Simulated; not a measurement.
# Run report: C2H7B, single-point calculation

The run: single-point calculation of C2H7B. Method and program: RKS B97M-V/def2-TZVPP.

The geometry comes from this level: PBE0-D4/def2-TZVP.

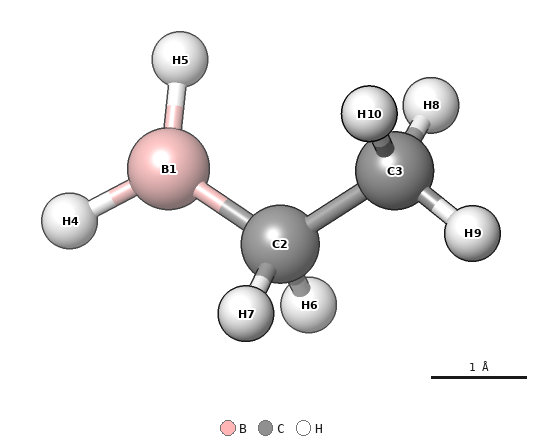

Fig. 1: The input geometry (ball-and-stick view, seen at a tilt; atoms are numbered from 1 in the order of the input). Bond lengths as drawn: B–C 1.55 Å, B–H 1.20 Å, C–C 1.52 Å and C–H 1.09 to 1.11 Å.

Input file
```yaml
crystal:
  periodic: [false, false, false]
  atoms:
    - {symbol: B, position_ang: [-0.565229, 1.089699, 0.627299]}
    - {symbol: C, position_ang: [0.187751, -0.161539, 1.142064]}
    - {symbol: C, position_ang: [-0.170153, -1.518902, 0.552561]}
    - {symbol: H, position_ang: [-0.171183, 2.185873, 0.911201]}
    - {symbol: H, position_ang: [-1.580780, 0.994721, -0.005167]}
    - {symbol: H, position_ang: [-0.069629, -0.136333, 2.220020]}
    - {symbol: H, position_ang: [1.271670, 0.005617, 1.149769]}
    - {symbol: H, position_ang: [-1.247495, -1.695240, 0.597602]}
    - {symbol: H, position_ang: [0.325411, -2.340287, 1.076016]}
    - {symbol: H, position_ang: [0.121858, -1.578055, -0.498813]}
basis:
  gaussian: {orbitals: def2-TZVPP}
hamiltonian: {xc: {name: B97M-V}}
```

Launch command:
```bash
dft run in.yaml --threads 8 --pin off --events-out ev --progress --plain --max-ram 19148MiB
```

What the program printed
```
Functional definition: B97M-V
  name "B97M-V"
  cite "Mardirossian & Head-Gordon, J. Chem. Phys. 142, 074111 (2015) doi:10.1063/1.4907719"
  cite "Becke, J. Chem. Phys. 107, 8554 (1997) doi:10.1063/1.475007"
  cite "Vydrov & Van Voorhis, J. Chem. Phys. 133, 244103 (2010) doi:10.1063/1.3521275"
  # Of w^i u^j: cxij and so on, Table III.
  parameter cx00 = 1.000
  parameter cx01 = 1.308
  parameter cx02 = 1.901
  parameter cx10 = 0.416
  parameter cx11 = 3.070
  parameter css00 = 1.000
  parameter css02 = -1.855
  parameter css10 = -5.668
  parameter css32 = -20.497
  parameter css42 = -20.364
  parameter cos00 = 1.000
  parameter cos01 = 1.573
  parameter cos03 = -6.298
  parameter cos10 = 2.535
  parameter cos32 = -6.427
  parameter b = 6.0
  parameter c = 0.01
  gx(w, u) = cx00 + cx01*u + cx02*u^2 + (cx10 + cx11*u)*w
  gss(w, u) = css00 + css02*u^2 + css10*w + (css32*w^3 + css42*w^4)*u^2
  gos(w, u) = cos00 + cos01*u + cos03*u^3 + cos10*w + cos32*w^3*u^2
  exchange = spin_sum(e_x_unif_s*gx(b97_w, b97_u_x))
  correlation = spin_sum(e_c_pw_mod_same_spin*gss(b97_w, b97_u_same))
      + integral(e_c_pw_mod_opposite_spin*gos(b97_w_opposite, b97_u_opposite)) + vv10(b, c)
942 factors; their error is unknown
mean field evaluation 1: about -2856.8390 eV, gradient 5.8e1 eV
mean field evaluation 2: about -2848.5187 eV, gradient 7.8e1 eV
mean field evaluation 4: about -2865.3187 eV, gradient 1.9e0 eV
mean field evaluation 8: about -2865.3410 eV, gradient 6.4e-2 eV
mean field evaluation 16: about -2865.3116 eV, gradient 2.0e-4 eV
mean field -2865.31160787 eV, -105.2982594112 hartree, gradient 2.4e-5 eV, S^2 0.000000; 0 other end points of the search recorded, 0 dependent functions left out
reference -2865.31166974 eV, -105.2982616849 hartree; 12, 12 occupied and 179, 179 virtual orbitals, 942 factors
Total energy: -2865.31166974 eV, -105.2982616849 hartree
```

Key numbers

```tsv
quantity	value
outcome	converged
total energy	−2865.3117 eV
SCF solution under orbital rotations	stable
hardware	8 threads of Arm Neoverse V2, 23 GiB of memory available, shared host
wall time	2.2 s (CPU time 15 s)
peak memory	0.61 GiB
```
